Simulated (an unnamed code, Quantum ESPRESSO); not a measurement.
**YbH3 (Fm-3m): faulty phonon inputs**

Aim: a sound run on YbH3 (Fm-3m), then inputs with one fault each.

Method: DFT PBEsol, scalar-relativistic, plane waves, PseudoDojo norm-conserving, 4f in core pseudopotentials, in Quantum ESPRESSO 7.5.

**1. The starting structure**

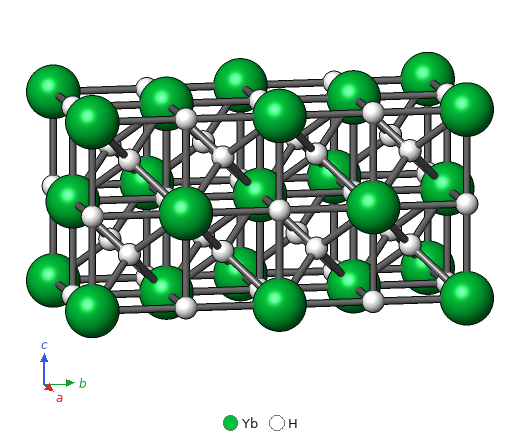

The cell as given, slightly off an axis (ytterbium green, hydrogen white). 1×2×1 cells are drawn. This picture shows the conventional cell, with its axes. Some periodic images of atoms are drawn too.

**2. Self-consistent run for the response**

Perturbation theory inherits every error of the wavefunctions, so the threshold is set near the limit of the arithmetic. Occupations are smeared.

Contents of scf.in:

```
 &control
    calculation='scf',
    prefix='x',
    outdir='./tmp',
    pseudo_dir='./pseudo',
    tprnfor=.true.,
    tstress=.true.,
 /
 &system
    ibrav=0,
    nat=4,
    ntyp=2,
    ecutwfc=64.0,
    input_dft='pbesol',
    occupations='smearing',
    smearing='mv',
    degauss=0.02,
 /
 &electrons
    conv_thr=1.0d-12,
    mixing_beta=0.7,
    electron_maxstep=100,
 /
ATOMIC_SPECIES
 Yb    173.0540  Yb.upf
 H       1.0080  H.upf
CELL_PARAMETERS angstrom
    -2.476700316    0.000000000    2.476700316
     0.000000000    2.476700316    2.476700316
    -2.476700316    2.476700316    0.000000000
ATOMIC_POSITIONS crystal
 Yb     0.000000000   0.000000000   0.000000000
 H      0.250000000   0.250000000   0.250000000
 H      0.750000000   0.750000000   0.750000000
 H      0.500000000   0.500000000   0.500000000
K_POINTS automatic
 12 12 12 0 0 0
```

Command:

```bash
$ OMP_NUM_THREADS=1 mpirun -n 4 pw.x -nk 4 -in scf.in > scf.out
```

The log of the run:

```text
[banners, grids, parts of the stress and lines that vanish by symmetry left out]
Program PWSCF v.7.5
     IMPORTANT: XC functional enforced from input :
     Exchange-correlation= PBESOL
                           (   1   4  10   8   0   0   0)
[...]
kinetic-energy cutoff     =      64.0000  Ry
     charge density cutoff     =     256.0000  Ry
     scf convergence threshold =      1.0E-12
[...]
Exchange-correlation= PBESOL
                           (   1   4  10   8   0   0   0)
[...]
48 Sym. Ops., with inversion, found
[...]
number of k points=    72  Marzari-Vanderbilt smearing, width (Ry)=  0.0200
[...]
End of self-consistent calculation
[...]
the Fermi energy is    12.2931 ev
!    total energy              =     -96.57146314 Ry
[...]
convergence has been achieved in   9 iterations
[...]
atom    1 type  1   force =    -0.00000000   -0.00000000    0.00000000
     atom    2 type  2   force =     0.00000000    0.00000000    0.00000000
     atom    3 type  2   force =    -0.00000000   -0.00000000   -0.00000000
     atom    4 type  2   force =     0.00000000   -0.00000000   -0.00000000
     Total force =     0.000000     Total SCF correction =     0.000000
[...]
total   stress  (Ry/bohr**3)                   (kbar)     P=       -0.86
[...]
XML data file, charge density, pseudopotentials, collected wavefunctions

   JOB DONE.
```

Elapsed: 6 s, on 4 MPI ranks of Arm Neoverse V2, shared host.

This step gave:

```
volume per atom   : 7.596 Å³
pressure          : -0.08600 GPa
gap on the k-mesh : 0 eV
```

The cell stands at -0.086 GPa, close enough for phonons.

**3. Zone-centre response**

At q = 0 one unit cell holds all displacements; symmetry groups them into irreducible representations that are solved one by one. With smeared occupations no response to a homogeneous field can be asked.

Contents of ph.in:

```
phonons
 &inputph
    prefix='x',
    outdir='./tmp',
    fildyn='g.dyn',
    tr2_ph=1.0d-18,
    alpha_mix(1)=0.4,
    nmix_ph=8,
 /
0.000000000 0.000000000 0.000000000
```

Command:

```bash
$ OMP_NUM_THREADS=1 mpirun -n 4 ph.x -nk 4 -in ph.in > ph.out
```

The log of the run:

```text
[banners, grids, parts of the stress and lines that vanish by symmetry left out]
[banner, memory and clock lines left out]
Program PHONON v.7.5

     ./tmp/x.save/

     IMPORTANT: XC functional enforced from input :
     Exchange-correlation= PBESOL
                           (   1   4  10   8   0   0   0)
     Any further DFT definition will be discarded
     Please, verify this is what you really want

     G-vector sticks info

     Reading collected, re-writing distributed wavefunctions in ./tmp/

     Number and degeneracy of irreps per q-point
       N         xq(1)         xq(2)         xq(3)   N irreps
       1   0.000000000   0.000000000   0.000000000       4
        3   3   3   3

     Calculation of q =    0.0000000   0.0000000   0.0000000

     phonons

     bravais-lattice index     =            0
     lattice parameter (alat)  =       6.6189  a.u.
     unit-cell volume          =     205.0440 (a.u.)^3
     number of atoms/cell      =            4
     number of atomic types    =            2
     kinetic-energy cut-off    =      64.0000  Ry
     charge density cut-off    =     256.0000  Ry
     convergence threshold     =      1.0E-18
     beta                      =       0.4000
     number of iterations used =            8
     Exchange-correlation= PBESOL
                           (   1   4  10   8   0   0   0)

     celldm(1)=    6.61892  celldm(2)=    0.00000  celldm(3)=    0.00000
     celldm(4)=    0.00000  celldm(5)=    0.00000  celldm(6)=    0.00000

     crystal axes: (cart. coord. in units of alat)
               a(1) = ( -0.7071  0.0000  0.7071 )
               a(2) = (  0.0000  0.7071  0.7071 )
               a(3) = ( -0.7071  0.7071  0.0000 )

     reciprocal axes: (cart. coord. in units 2 pi/alat)
               b(1) = ( -0.7071 -0.7071  0.7071 )
               b(2) = (  0.7071  0.7071  0.7071 )
               b(3) = ( -0.7071  0.7071 -0.7071 )

     Atoms inside the unit cell:

     Cartesian axes

     site n.  atom      mass           positions (alat units)
        1  Yb    173.0540   tau(    1) = (    0.00000    0.00000    0.00000  )
        2  H       1.0080   tau(    2) = (   -0.35355    0.35355    0.35355  )
        3  H       1.0080   tau(    3) = (   -1.06066    1.06066    1.06066  )
        4  H       1.0080   tau(    4) = (   -0.70711    0.70711    0.70711  )

     Computing dynamical matrix for
                    q = (   0.0000000   0.0000000   0.0000000 )

     49 Sym.Ops. (with q -> -q+G )

     G cutoff =  284.0893  (  14211 G-vectors)     FFT grid: ( 36, 36, 36)

     number of k points=    72  Marzari-Vanderbilt smearing, width (Ry)=  0.0200
                       cart. coord. in units 2pi/alat
        k(    1) = (   0.0000000   0.0000000   0.0000000), wk =   0.0011574
        k(    2) = (  -0.0589256   0.0589256  -0.0589256), wk =   0.0092593
        k(    3) = (  -0.1178511   0.1178511  -0.1178511), wk =   0.0092593
        [... further k-points left out ...]

     PseudoPot. # 1 for Yb read from file:
     ./pseudo/Yb.upf
     Pseudo is Norm-conserving + core correction, Zval = 11.0
     Using radial grid of 1990 points,  8 beta functions with:
                l(1) =   0
                l(2) =   0
                l(3) =   1
                l(4) =   1
                l(5) =   2
                l(6) =   2
                l(7) =   3
                l(8) =   3

     PseudoPot. # 2 for H  read from file:
     ./pseudo/H.upf
     Pseudo is Norm-conserving, Zval =  1.0
     Using radial grid of 1180 points,  3 beta functions with:
                l(1) =   0
                l(2) =   0
                l(3) =   1

     Mode symmetry, O_h (m-3m)  point group:

     Atomic displacements:
     There are    4 irreducible representations

     Representation     1      3 modes -  To be done

     Representation     2      3 modes -  To be done

     Representation     3      3 modes -  To be done

     Representation     4      3 modes -  To be done

     Alpha used in Ewald sum =   2.6000

     Representation #   1 modes #   1   2   3

     Self-consistent Calculation
      thresh= 1.000E-02 alpha_mix =  0.400 |ddv_scf|^2 =  2.044E-08
      thresh= 1.430E-05 alpha_mix =  0.400 |ddv_scf|^2 =  3.343E-09
      thresh= 5.782E-06 alpha_mix =  0.400 |ddv_scf|^2 =  1.045E-11
      thresh= 3.232E-07 alpha_mix =  0.400 |ddv_scf|^2 =  1.540E-13
      thresh= 3.924E-08 alpha_mix =  0.400 |ddv_scf|^2 =  2.632E-14
      thresh= 1.622E-08 alpha_mix =  0.400 |ddv_scf|^2 =  3.231E-17
      thresh= 5.684E-10 alpha_mix =  0.400 |ddv_scf|^2 =  4.830E-18
      thresh= 2.198E-10 alpha_mix =  0.400 |ddv_scf|^2 =  4.978E-21

     End of self-consistent calculation

     Convergence has been achieved

     Representation #   2 modes #   4   5   6

     Self-consistent Calculation
      thresh= 1.000E-02 alpha_mix =  0.400 |ddv_scf|^2 =  9.326E-09
      thresh= 9.657E-06 alpha_mix =  0.400 |ddv_scf|^2 =  1.844E-09
      thresh= 4.295E-06 alpha_mix =  0.400 |ddv_scf|^2 =  2.353E-11
      thresh= 4.851E-07 alpha_mix =  0.400 |ddv_scf|^2 =  8.081E-13
      thresh= 8.989E-08 alpha_mix =  0.400 |ddv_scf|^2 =  2.165E-13
      thresh= 4.653E-08 alpha_mix =  0.400 |ddv_scf|^2 =  1.095E-15
[...]
End of self-consistent calculation

     Convergence has been achieved

     Representation #   3 modes #   7   8   9

     Self-consistent Calculation
[...]
End of self-consistent calculation

     Convergence has been achieved

     Representation #   4 modes #  10  11  12

     Self-consistent Calculation
[...]
thresh= 3.381E-05 alpha_mix =  0.400 |ddv_scf|^2 =  1.248E-09
      thresh= 3.533E-06 alpha_mix =  0.400 |ddv_scf|^2 =  9.666E-12
      thresh= 3.109E-07 alpha_mix =  0.400 |ddv_scf|^2 =  2.190E-12
      thresh= 1.480E-07 alpha_mix =  0.400 |ddv_scf|^2 =  2.066E-14
      thresh= 1.437E-08 alpha_mix =  0.400 |ddv_scf|^2 =  3.271E-16
      thresh= 1.809E-09 alpha_mix =  0.400 |ddv_scf|^2 =  5.244E-17
      thresh= 7.242E-10 alpha_mix =  0.400 |ddv_scf|^2 =  1.197E-19

     End of self-consistent calculation

     Convergence has been achieved

     Number of q in the star =    1
     List of q in the star:
          1   0.000000000   0.000000000   0.000000000

     Diagonalizing the dynamical matrix

     q = (    0.000000000   0.000000000   0.000000000 )

 **************************************************************************
     freq (    1) =      -4.393086 [THz] =    -146.537564 [cm-1]
     freq (    2) =      -4.393086 [THz] =    -146.537564 [cm-1]
     freq (    3) =      -4.393086 [THz] =    -146.537564 [cm-1]
     freq (    4) =      -0.159191 [THz] =      -5.310044 [cm-1]
     freq (    5) =      -0.159191 [THz] =      -5.310044 [cm-1]
     freq (    6) =      -0.159191 [THz] =      -5.310044 [cm-1]
     freq (    7) =      33.666053 [THz] =    1122.978658 [cm-1]
     freq (    8) =      33.666053 [THz] =    1122.978658 [cm-1]
     freq (    9) =      33.666053 [THz] =    1122.978658 [cm-1]
     freq (   10) =      33.859594 [THz] =    1129.434479 [cm-1]
     freq (   11) =      33.859594 [THz] =    1129.434479 [cm-1]
     freq (   12) =      33.859594 [THz] =    1129.434479 [cm-1]
 **************************************************************************

     Mode symmetry, O_h (m-3m)  point group:

     freq (   1-   3) =       -146.5  [cm-1]   --> T_1u G_15  G_4- I
     freq (   4-   6) =         -5.3  [cm-1]   --> T_1u G_15  G_4- I
     freq (   7-   9) =       1123.0  [cm-1]   --> T_2g G_25' G_5+ R
     freq (  10-  12) =       1129.4  [cm-1]   --> T_1u G_15  G_4- I
```

Run time: 2.4 min. Hardware: 4 MPI ranks; 9.4 min of CPU time.

Read from the output:

```yaml
largest_acoustic_frequency_at_the_zone_centre_before_the_sum_rule: -5.31 cm⁻¹
highest_optical_zone_centre_mode_no_lo_to_term: 1129 cm⁻¹
lowest_optical_zone_centre_mode: -146.5 cm⁻¹
```

Optical modes; normalised displacements of the dynamical-matrix file. The modes at Γ (shares of kinetic energy by element, %) (negative means imaginary):

| mode | frequency (cm⁻¹) | symmetry | Yb % | H % |
| --- | --- | --- | --- | --- |
| 1 | -146.5 | T1u | 1 | 99 |
| 2 | -146.5 | T1u | 1 | 99 |
| 3 | -146.5 | T1u | 1 | 99 |
| 4 | 1123.0 | T2g | 0 | 100 |
| 5 | 1123.0 | T2g | 0 | 100 |
| 6 | 1123.0 | T2g | 0 | 100 |
| 7 | 1129.4 | T1u | 0 | 100 |
| 8 | 1129.4 | T1u | 0 | 100 |
| 9 | 1129.4 | T1u | 0 | 100 |

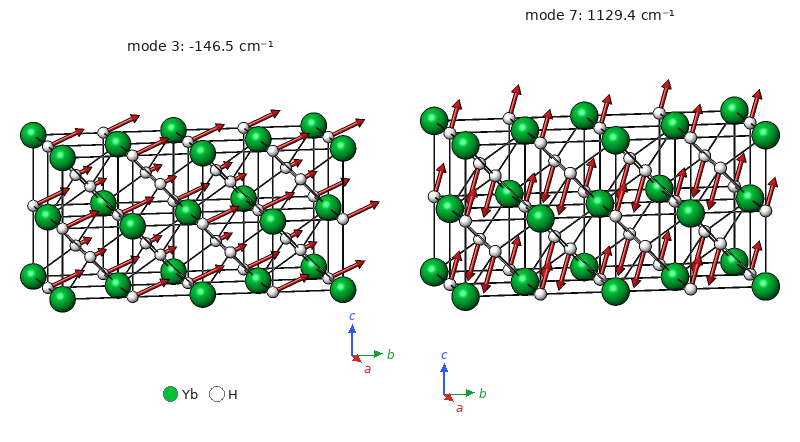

Displacement patterns of modes 3 and 7 at Γ; arrows are exaggerated. 1×2×1 conventional cells are drawn. Some periodic images of atoms are drawn too.

The acoustic modes at Γ come out as far as 5.3 cm⁻¹ from zero, where they should vanish, a small numerical error. The lowest optical mode is imaginary, 147i cm⁻¹, an instability at this level and on this k mesh.

**4. Self-consistent run for the response: a smearing far too narrow for the mesh**

scf.in, as its differences from that of step 2:

```diff
@@ -16,8 +16,8 @@
     smearing='mv',
-    degauss=0.02,
+    degauss=5.0d-04,
  /
  &electrons
-    conv_thr=1.0d-12,
+    conv_thr=1.0d-10,
     mixing_beta=0.7,
-    electron_maxstep=100,
+    electron_maxstep=60,
  /
```

Command:

```bash
$ OMP_NUM_THREADS=1 mpirun -n 4 pw.x -nk 4 -in scf.in > scf.out
```

The log of the run:

```text
[banners, grids, parts of the stress and lines that vanish by symmetry left out]
[banner, memory and clock lines left out]
Program PWSCF v.7.5

[...]
Exchange-correlation= PBESOL
                           (   1   4  10   8   0   0   0)
[...]
kinetic-energy cutoff     =      64.0000  Ry
     charge density cutoff     =     256.0000  Ry
     scf convergence threshold =      1.0E-10
[...]
Exchange-correlation= PBESOL
                           (   1   4  10   8   0   0   0)
[...]
48 Sym. Ops., with inversion, found
[...]
number of k points=    72  Marzari-Vanderbilt smearing, width (Ry)=  0.0005
[...]
End of self-consistent calculation
[...]
the Fermi energy is    12.3010 ev
!    total energy              =     -96.57133355 Ry
[...]
convergence has been achieved in   7 iterations
[...]
atom    1 type  1   force =    -0.00000000   -0.00000000   -0.00000000
     atom    2 type  2   force =     0.00000000    0.00000000    0.00000000
     atom    3 type  2   force =    -0.00000000   -0.00000000   -0.00000000
     atom    4 type  2   force =     0.00000000   -0.00000000    0.00000000
     Total force =     0.000000     Total SCF correction =     0.000000
[...]
total   stress  (Ry/bohr**3)                   (kbar)     P=       -0.98
[...]
XML data file, charge density, pseudopotentials, collected wavefunctions
```

The job ended after 5 s (4 MPI ranks).

The run ended normally, but on settings that are not sound.

The fault: a smearing far too narrow for the mesh; the pressure is -0.09800 GPa against -0.08600 GPa in the sound run.

With so few points the Fermi surface is sampled by chance; width and mesh have to be chosen together.

(Part 1 of 2 ends here.)

[Host names and launcher messages were left out of these logs when they were recorded.]

[Logs are printed without paths, hosts, clocks, repeated set-up lines and the standing remarks that a program may print on its own settings, such as how far it seeks lower states.]

[Hosts, paths, dates, database ids (printed as entryN), source tags and the programs' standing remarks are cut or masked in the printed files.]
